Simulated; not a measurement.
## KCoF3: which magnetic order is lowest

A self-consistent run ends on one state, which hangs on the start. Several orders of KCoF3 are therefore started and their energies compared.

Program: an electronic-structure code. Level of theory: PBE with U = 3.5 eV on Co d; plane-wave spin-polarised DFT, collinear, PAW, self-consistent single point; PAW set soft_1. Results are calculated unless marked as measured.

## (1) The starting structure

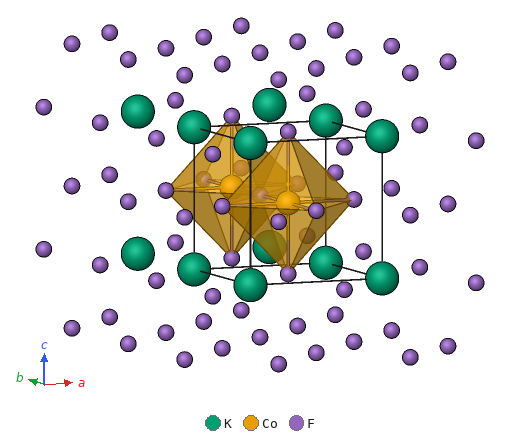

Start, viewed slightly off an axis; potassium teal, cobalt orange, fluorine purple. 1×2×1 cells are drawn. Some periodic images of atoms are drawn too.

## (2) Start 1: ferro +

The first start has every moment pointing the same way.

Input file input.yaml:

```yaml
crystal:
  lattice:
    - [4.071, 0.0, 0.0]
    - [0.0, 4.071, 0.0]
    - [0.0, 0.0, 4.071]
  atoms:
    - { symbol: K, position: [0.0, 0.0, 0.0] }
    - { symbol: Co, position: [0.5, 0.5, 0.5], spin: 3.0 }
    - { symbol: F, position: [0.0, 0.5, 0.5] }
    - { symbol: F, position: [0.5, 0.0, 0.5] }
    - { symbol: F, position: [0.5, 0.5, 0.0] }
magnetization:
  spin_polarized: true
kpoints:
  mp_grid: { grid: [6, 6, 6] }
hamiltonian:
  xc: pbe
  hubbard:
    sites: [{ species: Co, l: d, u_eff: 3.5 }]
    projectors: ortho-atomic
  pseudopotentials: { kind: paw, paw: { folder: soft_1 } }
scf:
  occupations: { method: fermi_dirac, width: 0.05 }
checkpoint:
  write: ground.run
  compress: false
  write_wavefunctions: false
  write_every: 100000
```

Command:

```
> dft run input.yaml --threads 4 --pin off --max-ram 8192MiB --backend cpu --events-out ev --progress --plain --runs-dir out
```

Numbers of over 12 decimals in the logs are rounded to 6 here.

The program printed:

```text
Engine: dft, x86_64-unknown-linux-gnu
Pseudopotentials: kind: paw
Pseudopotential: K, paw, valence charge 9, recommended cutoff 420 eV (normal), soft_1/K.paw
Pseudopotential: Co, paw, valence charge 17, recommended cutoff 420 eV (normal), soft_1/Co.paw
Pseudopotential: F, paw, valence charge 7, recommended cutoff 420 eV (normal), soft_1/F.paw
Functional definition: PBE
  parameter kappa = 0.804
  parameter beta = 0.066725
  exchange = pbe_x(kappa = kappa, mu = beta*pi^2/3)
  correlation = pbe_c(beta = beta)
Crystal: 5 atoms, lattice volume = 67.469 Å³
Basis set: ecut = 420 eV, 1357 PW (Γ)
Bands: 30, of which v1, the nominal top of the filled ones, is band 24 counted from 1 (23 counted from 0)
Symmetry: 48 space group operations
Space group: Pm-3m (ITA 221), of the structure as read, at distance tolerance 4.1e-5 Å
Magnetic group: BNS 221.92 (UNI 1594), of the structure as read, at distance tolerance 4.1e-5 Å
k-points: 20 of 216
Non-local potential: K, projectors of the file, l = 0: 3, l = 1: 2, l = 2: 2
Non-local potential: Co, projectors of the file, l = 0: 3, l = 1: 2, l = 2: 3, l = 3: 1
Non-local potential: F, projectors of the file, l = 0: 2, l = 1: 2, l = 2: 1
PAW form: soft (Blöchl's): semilocal exchange-correlation on the pseudo side does not see the compensation charge
PAW one-centre angular grid: K, 110 points (default); XC on 64 Gauss nodes
PAW one-centre angular grid: Co, 590 points (default); XC on 64 Gauss nodes
PAW one-centre angular grid: F, 110 points (default); XC on 64 Gauss nodes
Initial density: superposition of atomic densities (chi_scale 0.1, normalization cell, long waves kept (reshape's long-wave potential 0.00 eV rms))
Starting moments: Σ|m| = 3 μB on 1 of 5 sites
Initial wavefunctions: pseudopotential atomic-orbital guess
Functional: x = pbe(κ = 0.804, μ = 0.219515), c = pbe(β = 0.066725)
SCF iter   1: F=—  HF=-9109.620736 eV  |F-HF|=—  |Δ(HF+E_count)|=         —  Δρ=4.11e-1 (↑1.53e-1 ↓4.11e-1)  dr2=1.61e2  dr2_m=1.43e1  M=0.603 μB ∫|m|=0.618 μB  β_m=0.30  ethr=3.10e-3  ⟨swp⟩=6.4  Hψ=5144  notcnv=0
preconditioner: auto → Kerker (q_TF=auto, 2.569 Å⁻¹)  [metal: Δε(μ)=0.027 eV  Ē_g=14.353 eV  σ=0.050 eV  W_gap=0.13  n_scr=18 (ndim 8)  ℏωp=27.5 eV  f_vac=0.014  D(μ)=7.93/eV (n_scr^D=92)]
spin=Collinear: Kerker preconditioning applied to the charge; magnetization (m = ρ↑ − ρ↓) channel mixes plain (no charge-response kernel on spin).
SCF iter   2: F=—  HF=-9090.577605 eV  |F-HF|=—  |Δ(HF+E_count)|=    1.90e1  Δρ=8.79e-2 (↑4.19e-2 ↓8.79e-2)  dr2=3.30e0  dr2_m=1.26e0  M=3.000 μB ∫|m|=3.002 μB  β_m=1.00  ethr=3.10e-3  ⟨swp⟩=3.8  Hψ=3229  notcnv=0  defer=40
SCF iter   3: F=—  HF=-9089.312936 eV  |F-HF|=—  |Δ(HF+E_count)|=    1.26e0  Δρ=2.60e-2 (↑2.51e-2 ↓2.60e-2)  dr2=1.19e0  dr2_m=5.82e-3  M=3.000 μB ∫|m|=3.006 μB  β_m=1.00  ethr=3.10e-3  ⟨swp⟩=2.6  Hψ=2695  notcnv=0  defer=45
SCF iter   4: F=—  HF=-9089.869204 eV  |F-HF|=—  |Δ(HF+E_count)|=   5.56e-1  Δρ=1.92e-2 (↑1.92e-2 ↓1.72e-2)  dr2=6.78e-1  dr2_m=3.55e-3  M=3.000 μB ∫|m|=3.007 μB  β_m=0.30  ethr=2.52e-3  ⟨swp⟩=3.5  Hψ=2819  notcnv=0  defer=56
Mixer restart at iter 4: flushing history
spin-set hold released at iteration 4 (site moments contracting): the magnetisation degrees of freedom join the quasi-Newton model from the next iteration; the mixer history was flushed
SCF iter   5: F=—  HF=-9089.851400 eV  |F-HF|=—  |Δ(HF+E_count)|=   1.78e-2  Δρ=7.00e-3 (↑6.64e-3 ↓7.00e-3)  dr2=1.45e-1  dr2_m=9.47e-3  M=3.000 μB ∫|m|=3.015 μB  β_m=0.42  ethr=1.44e-3  ⟨swp⟩=2.5  Hψ=2431  notcnv=0  defer=59
SCF iter   6: F=—  HF=-9090.060717 eV  |F-HF|=—  |Δ(HF+E_count)|=   2.09e-1  Δρ=6.72e-3 (↑4.14e-3 ↓6.72e-3)  dr2=9.59e-2  dr2_m=5.07e-3  M=3.000 μB ∫|m|=3.018 μB  β_m=0.69  ethr=3.08e-4  ⟨swp⟩=2.1  Hψ=2285  notcnv=0  defer=59
SCF iter   7: F=—  HF=-9090.116093 eV  |F-HF|=—  |Δ(HF+E_count)|=   5.54e-2  Δρ=1.95e-3 (↑1.79e-3 ↓1.95e-3)  dr2=2.08e-2  dr2_m=9.60e-5  M=3.000 μB ∫|m|=3.018 μB  β_m=0.84  ethr=2.04e-4  ⟨swp⟩=2.9  Hψ=2393  notcnv=0  defer=59
SCF iter   8: F=—  HF=-9090.112159 eV  |F-HF|=—  |Δ(HF+E_count)|=   3.93e-3  Δρ=1.56e-3 (↑1.11e-3 ↓1.56e-3)  dr2=5.70e-3  dr2_m=1.47e-4  M=3.000 μB ∫|m|=3.017 μB  β_m=0.88  ethr=4.42e-5  ⟨swp⟩=2.4  Hψ=2012  notcnv=0  defer=59
SCF iter   9: F=—  HF=-9090.110634 eV  |F-HF|=—  |Δ(HF+E_count)|=   1.52e-3  Δρ=7.34e-4 (↑6.10e-4 ↓7.34e-4)  dr2=9.14e-4  dr2_m=1.85e-5  M=3.000 μB ∫|m|=3.017 μB  β_m=0.91  ethr=1.21e-5  ⟨swp⟩=2.2  Hψ=2042  notcnv=0  defer=57
[...]
SCF 1 converged in 14 iterations: F = -9090.110351 eV  dr2 = 1.37e-9
  greatest PAW one-centre occupation: 1.003 electrons in one spin orbital (limit 2), on the Co atom at site 1 (counted from 0), in its partial waves of l = 1
Symmetry: 12 space group operations
k-points: 32 of 216
Initial density: read from a saved state, or passed on in memory by an earlier SCF of this step, an earlier step, the calling program or the single point that the run made first
Starting moments: Σ|m| = 3 μB on 1 of 5 sites; this step starts from the density that it was given
[...]
preconditioner: auto → Resta (q_TF=auto, 2.569 Å⁻¹)  ε∞=3.9  [insulator: Δε(μ)=2.423 eV  Ē_g=16.457 eV  σ=0.050 eV  W_gap=1.00  n_scr=18 (ndim 8)  ℏωp=28.2 eV  f_vac=0.076  D(μ)=0.00/eV (n_scr^D=0)  ε∞_Penn≈3.9]
spin=Collinear: Resta preconditioning applied to the charge; magnetization (m = ρ↑ − ρ↓) channel mixes plain (no charge-response kernel on spin).
[...]
SCF iter   7: F=-9091.145304 eV  HF=-9091.145304 eV  |F-HF|=2.87e-9  |Δ(HF+E_count)|=   7.54e-9  Δρ=1.67e-6 (↑1.67e-6 ↓1.56e-6)  dr2=3.27e-9  dr2_m=3.96e-11  M=3.000 μB ∫|m|=3.018 μB  ethr=2.13e-10  ⟨swp⟩=1.0  Hψ=5108  notcnv=0
SCF iter   8: F=-9091.145304 eV  HF=-9091.145304 eV  |F-HF|=2.86e-9  |Δ(HF+E_count)|=  7.28e-12  Δρ=1.67e-6 (↑1.67e-6 ↓1.56e-6)  dr2=3.26e-9  dr2_m=4.05e-11  M=3.000 μB ∫|m|=3.018 μB  ethr=6.96e-12  ⟨swp⟩=1.0  Hψ=5601  notcnv=0
SCF 2 converged in 8 iterations: F = -9091.145304 eV  dr2 = 3.26e-9
iter 1 solved again at ethr=2.31e-7 eV; its pass at ethr=3.10e-3 eV (dr2=1.09e-4 eV) is discarded
SCF iter   1: F=—  HF=-9091.145304 eV  |F-HF|=—  |Δ(HF+E_count)|=         —  Δρ=1.52e-6 (↑1.52e-6 ↓1.33e-6)  dr2=2.21e-9  dr2_m=3.60e-11  M=3.000 μB ∫|m|=3.018 μB  β_m=0.30  ethr=2.31e-7  ⟨swp⟩=3.0  Hψ=12710  notcnv=0
eigensolver tolerance schedule: the retry pair's looser diagonalisation over-reported the residual by 49197.11 of it (diagonalisation noise at an unbounded share of the residual, at the tolerance the schedule requests for it); recorded, not acted on — ethr = c·dr2/N_el stays at c = 1.0e-1
preconditioner: auto → Resta (q_TF=auto, 2.569 Å⁻¹)  ε∞=3.9  [insulator: Δε(μ)=2.931 eV  Ē_g=16.484 eV  σ=0.050 eV  W_gap=1.00  n_scr=18 (ndim 8)  ℏωp=28.2 eV  f_vac=0.073  D(μ)=0.00/eV (n_scr^D=0)  ε∞_Penn≈3.9]
spin=Collinear: Resta preconditioning applied to the charge; magnetization (m = ρ↑ − ρ↓) channel mixes plain (no charge-response kernel on spin).
SCF iter   2: F=—  HF=-9091.145304 eV  |F-HF|=—  |Δ(HF+E_count)|=   1.49e-7  Δρ=8.33e-7 (↑8.33e-7 ↓7.45e-7)  dr2=7.74e-10  dr2_m=2.07e-11  M=3.000 μB ∫|m|=3.018 μB  β_m=0.49  ethr=4.70e-12  ⟨swp⟩=5.4  Hψ=6875  notcnv=0
SCF iter   3: F=-9091.145304 eV  HF=-9091.145304 eV  |F-HF|=1.11e-10  |Δ(HF+E_count)|=  1.66e-10  Δρ=3.40e-7 (↑2.89e-7 ↓3.40e-7)  dr2=1.55e-10  dr2_m=5.39e-12  M=3.000 μB ∫|m|=3.018 μB  ethr=1.65e-12  ⟨swp⟩=1.0  Hψ=5280  notcnv=0
SCF 3 converged in 3 iterations: F = -9091.145304 eV  dr2 = 1.55e-10
Symmetry: 4 space group operations
k-points: 68 of 216
Initial wavefunctions: those read from a saved state, or passed on in memory by an earlier step or the calling program
iter 1 solved again at ethr=1.00e-12 eV; its pass at ethr=2.13e-6 eV (dr2=1.55e-10 eV) is discarded
SCF iter   1: F=—  HF=-9091.145304 eV  |F-HF|=—  |Δ(HF+E_count)|=         —  Δρ=3.40e-7 (↑2.89e-7 ↓3.40e-7)  dr2=1.55e-10  dr2_m=5.41e-12  M=3.000 μB ∫|m|=3.018 μB  ethr=1.00e-12  ⟨swp⟩=1.0  Hψ=19890  notcnv=0
spin=Collinear: Resta preconditioning applied to the charge; magnetization (m = ρ↑ − ρ↓) channel mixes plain (no charge-response kernel on spin).
SCF iter   2: F=—  HF=-9091.145303 eV  |F-HF|=—  |Δ(HF+E_count)|=   1.45e-6  Δρ=4.32e-5 (↑1.45e-5 ↓4.32e-5)  dr2=8.54e-7  dr2_m=1.95e-7  M=3.000 μB ∫|m|=3.018 μB  ethr=2.13e-6  ⟨swp⟩=1.0  Hψ=13747  notcnv=0
SCF iter   3: F=-9091.145304 eV  HF=-9091.145304 eV  |F-HF|=1.47e-9  |Δ(HF+E_count)|=   1.44e-6  Δρ=1.65e-6 (↑1.34e-6 ↓1.65e-6)  dr2=2.45e-9  dr2_m=4.10e-10  M=3.000 μB ∫|m|=3.018 μB  ethr=2.13e-10  ⟨swp⟩=1.9  Hψ=10848  notcnv=0
an SCF along what the orbitals of the run's state read of its open shells (or to have them read: on a GPU, or by another smearing), with 44 of the crystal's symmetry operations given up (68 k-points in place of 20), reached no lower state that the run goes on to. This is no proof of a minimum
SCF converged after 3 iterations
Magnetization: 3.0000 μB (25.0000 up, 22.0000 down)
Absolute magnetization: 3.0143 μB (∫|ρ↑−ρ↓|, with the PAW one-centre terms)
Spin contamination: 0.0026 ħ² per cell (⟨S²⟩ above its minimum at these occupations)
Per-site moments (μB) at R_I (Å): [(-0.000431828, 1.187436), (2.619101, 0.83964375), (0.057471, 0.83964375), (0.057471, 0.83964375), (0.057471, 0.83964375)]
Free energy (F): -9091.145304 eV
Harris-Foulkes:  -9091.145304 eV  (|F-HF|=1.11e-10)
Internal energy: -9091.145304 eV  (E = F + TS)
E sigma→0 (E₀):  -9091.145304 eV
Fermi energy:    7.065300 eV
--- Per-component energies (eV) ---
  E_band       = -608.422451
  E_kinetic    = 1134.610350
  E_local      = -6280.765841  (includes V_loc(G=0)·N_el)
  E_nonlocal   = 716.709851
  E_hartree    = 2609.237294
  E_xc         = -456.024048
  E_vxc        = -576.659193  (∫ρ·V_xc dr)
  E_hubbard    = 0.381908  (on-site DFT+U / exact-exchange correction)
  E_vhub       = -11.847214  (the Hubbard potential's part of the band-sum identity)
  E_paw        = -2973.578159  (= ΣΔE_a)
  E_vpaw       = -808.947729  (= ΣTr[D̂ρ^β])
  E_aug_tail   = 0.002179  (compensation charges beyond the density's cutoff)
  E_ewald      = -3841.718838
  E_smearing   = -0.000000  (= −TS)
  E_closure    = -0.000000  (closes the sum)
  Σ components = -9091.145304   (vs F -9091.145304, Δ=0.00e0)
--- Band table (eV; the first three rows and the last of 64) ---
  k-point 0 ↑: bands = [... 20 lower, 2.7394, 2.7394, 2.8702, 2.8994, 2.8994, 9.5847, 13.4745, 13.4745, ... 2 higher]
  k-point 1 ↑: bands = [... 20 lower, 2.7901, 2.7955, 3.1228, 3.2919, 3.3397, 10.0772, 13.6906, 13.7049, ... 2 higher]
  k-point 2 ↑: bands = [... 20 lower, 2.7512, 2.7537, 3.4516, 3.7633, 3.8560, 11.3138, 13.7960, 14.1473, ... 2 higher]
  k-point 31 ↓: bands = [... 20 lower, 5.4493, 5.4493, 9.1762, 10.6994, 10.6994, 13.5684, 13.5813, 13.5813, ... 2 higher]
Occupation matrices written to <dir>
```

It took 17 s on 4 threads of AMD EPYC 9R14 (Zen 4), shared host; peak memory 0.96 GiB.

Reading the cycles: dr2 is the Hartree energy of the density residual (eV), the measure of convergence; HF is the Harris–Foulkes estimate of the energy, which meets the free energy F at convergence.

Site moment by atom:

```
atom  site moment (μB)
  K1              0.00
 Co2              2.62
  F3              0.06
  F4              0.06
  F5              0.06
```

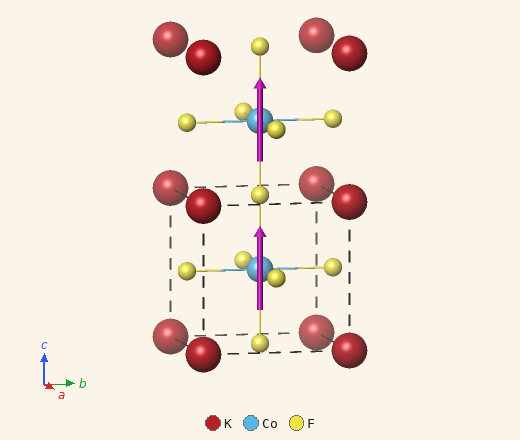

Site moment as arrows, the longest 2.62 μB. Up and down stand for the sign. Arrows give size and sign along the axis of quantisation, drawn up and down the page. 1×1×2 cells are drawn. Some periodic images of atoms are drawn too.

The run ends ferromagnetic, with moments up to 2.62 μB.

## (3) Order 2, typed as antiferro q=(0,0,1/2) +−

Wavevectors q are in fractions of the reciprocal vectors of the first cell as typed.

Opposed moments come next; the k mesh has the same density, so that energies compare.

To compare like with like, the orbital state of the lowest run so far is carried over.

This order needs a doubled cell of 10 atoms.

Input file input.yaml:

```yaml
crystal:
  lattice:
    - [4.071, 0.0, 0.0]
    - [0.0, 4.071, 0.0]
    - [0.0, 0.0, 8.142]
  atoms:
    - { symbol: K, position: [0.0, 0.0, 0.0] }
    - { symbol: K, position: [0.0, 0.0, 0.5] }
    - { symbol: Co, position: [0.5, 0.5, 0.25], spin: 3.0 }
    - { symbol: Co, position: [0.5, 0.5, 0.75], spin: -3.0 }
    - { symbol: F, position: [0.0, 0.5, 0.25] }
    - { symbol: F, position: [0.0, 0.5, 0.75] }
    - { symbol: F, position: [0.5, 0.0, 0.25] }
    - { symbol: F, position: [0.5, 0.0, 0.75] }
    - { symbol: F, position: [0.5, 0.5, 0.0] }
    - { symbol: F, position: [0.5, 0.5, 0.5] }
magnetization:
  spin_polarized: true
kpoints:
  mp_grid: { grid: [6, 6, 3] }
hamiltonian:
  xc: pbe
  hubbard:
    occupation_matrices:
      a1_more:
        matrix:
          - [0.9964, 0.0, 0.0, 0.0, 0.0]
          - [0.0, 0.998, 0.0, 0.0, 0.0]
          - [0.0, 0.0, 0.998, 0.0, 0.0]
          - [0.0, 0.0, 0.0, 0.9964, 0.0]
          - [0.0, 0.0, 0.0, 0.0, 0.998]
      a1_less:
        matrix:
          - [0.1315, 0.0758, 0.0758, 0.0, -0.1517]
          - [0.0758, 0.6509, -0.3064, 0.1313, -0.3064]
          - [0.0758, -0.3064, 0.6509, -0.1313, -0.3064]
          - [0.0, 0.1313, -0.1313, 0.1315, 0.0]
          - [-0.1517, -0.3064, -0.3064, 0.0, 0.6509]
    sites:
      - { site: 2, l: d, u_eff: 3.5, starting_ns: [{ spin: up, occupation_matrix: a1_more }, { spin: down, occupation_matrix: a1_less }] }
      - { site: 3, l: d, u_eff: 3.5, starting_ns: [{ spin: up, occupation_matrix: a1_less }, { spin: down, occupation_matrix: a1_more }] }
    projectors: ortho-atomic
  pseudopotentials: { kind: paw, paw: { folder: soft_1 } }
scf:
  occupations: { method: fermi_dirac, width: 0.05 }
  lower_state_search: "off"
checkpoint:
  write: ground.run
  compress: false
  write_wavefunctions: false
  write_every: 100000
```

The program printed:

```text
Warning: crystal.symmetry: narrowed to the stabiliser of the occupation matrices — unitary ops 16 → 4, anti-unitary 16 → 4; lowered by the specified shells (site 2, l: d), (site 3, l: d); largest admitted image defect 8.9e-16, smallest excluded 6.1e-1 — at a splitting's scale: the group the occupation matrices' own texture admits
[...]
Crystal: 10 atoms, lattice volume = 134.938 Å³
Basis set: ecut = 420 eV, 2699 PW (Γ)
Bands: 60, of which v1, the nominal top of the filled ones, is band 47 counted from 1 (46 counted from 0)
Symmetry: 4 space group operations
k-points: 34 of 108
[...]
Starting moments: Σ|m| = 6 μB on 2 of 10 sites
[...]
SCF iter   1: F=—  HF=-18216.794423 eV  |F-HF|=—  |Δ(HF+E_count)|=         —  Δρ=3.04e-1 (↑3.04e-1 ↓3.04e-1)  dr2=3.13e2  dr2_m=2.70e1  M=0.000 μB ∫|m|=1.104 μB  β_m=0.30  ethr=3.10e-3  ⟨swp⟩=7.4  Hψ=8216  notcnv=0  defer=20
[...]
SCF iter  19: F=-18182.335426 eV  HF=-18182.335426 eV  |F-HF|=3.13e-8  |Δ(HF+E_count)|=   6.76e-6  Δρ=4.10e-6 (↑4.10e-6 ↓4.10e-6)  dr2=2.50e-8  dr2_m=8.10e-9  M=0.000 μB ∫|m|=5.921 μB  ethr=5.75e-11  ⟨swp⟩=4.0  Hψ=6936  notcnv=0
SCF 1 converged in 19 iterations: F = -18182.335426 eV  dr2 = 2.50e-8
[...]
SCF converged after 19 iterations
Magnetization: 0.0000 μB (47.0000 up, 47.0000 down)
Absolute magnetization: 5.9141 μB (∫|ρ↑−ρ↓|, with the PAW one-centre terms)
[...]
Per-site moments (μB) at R_I (Å): [(9.120338107661813e-17, 1.187436), (-9.131805063030014e-17, 1.187436), (2.606330, 0.83964375), (-2.606330, 0.83964375), (0.055374, 0.83964375), (-0.055374, 0.83964375), (0.055374, 0.83964375), (-0.055374, 0.83964375), (-8.874627924015866e-16, 0.83964375), (7.857277806343781e-16, 0.83964375)]
Free energy (F): -18182.335426 eV
[...]
Internal energy: -18182.335426 eV  (E = F + TS)
E sigma→0 (E₀):  -18182.335426 eV
Fermi energy:    7.088513 eV
[...]
--- Specified on-site occupations, and those of the state reported ---
  electrons in the specified blocks: 14.4050 specified, 14.4255 found
  site 2 (l=d) ↓: largest change of an orbital's occupation 0.0143; electrons 2.2157 specified, 2.2245 found; spectral distance 0.0090
  site 3 (l=d) ↑: largest change of an orbital's occupation 0.0143; electrons 2.2157 specified, 2.2245 found; spectral distance 0.0090
[...]
Occupation matrices written to <dir>
```

Elapsed: 5.5 s, on 4 threads; peak memory 0.82 GiB.

Site moment by atom:

```
atom  site moment (μB)
  K1              0.00
  K2              0.00
 Co3              2.61
 Co4             -2.61
  F5              0.06
  F6             -0.06
  F7              0.06
  F8             -0.06
  F9              0.00
 F10              0.00
```

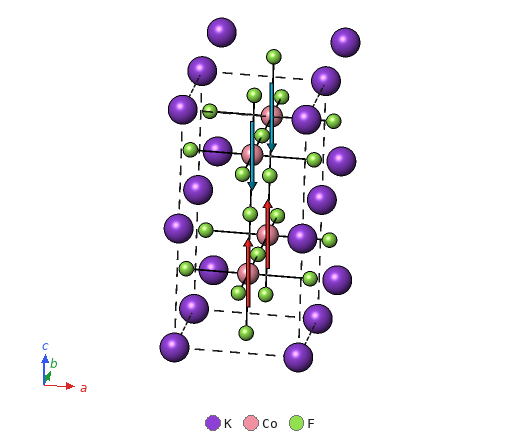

Site moment as arrows, the longest 2.61 μB. Up and down stand for the sign. Arrows give size and sign along the axis of quantisation, drawn up and down the page. The two directions have two colours. 1×2×1 cells are drawn. Some periodic images of atoms are drawn too.

The run ends antiferromagnetic, with moments up to 2.61 μB, 4.48 meV an atom below the first run in free energy.

(Part 1 of 2 ends here.)

[Logs and program files are shortened in this print: banners, set-up blocks, solver, clock and traceback lines can be left out without a mark of their own.]

[Logs are printed without paths, hosts, clocks, repeated set-up lines and the standing remarks that a program may print on its own settings, such as how far it seeks lower states.]

[Hosts, paths, dates, database ids (printed as entryN), source tags and the programs' standing remarks are cut or masked in the printed files.]

[Where a cell is said to come from a database of computed structures, the database is the Materials Project.]
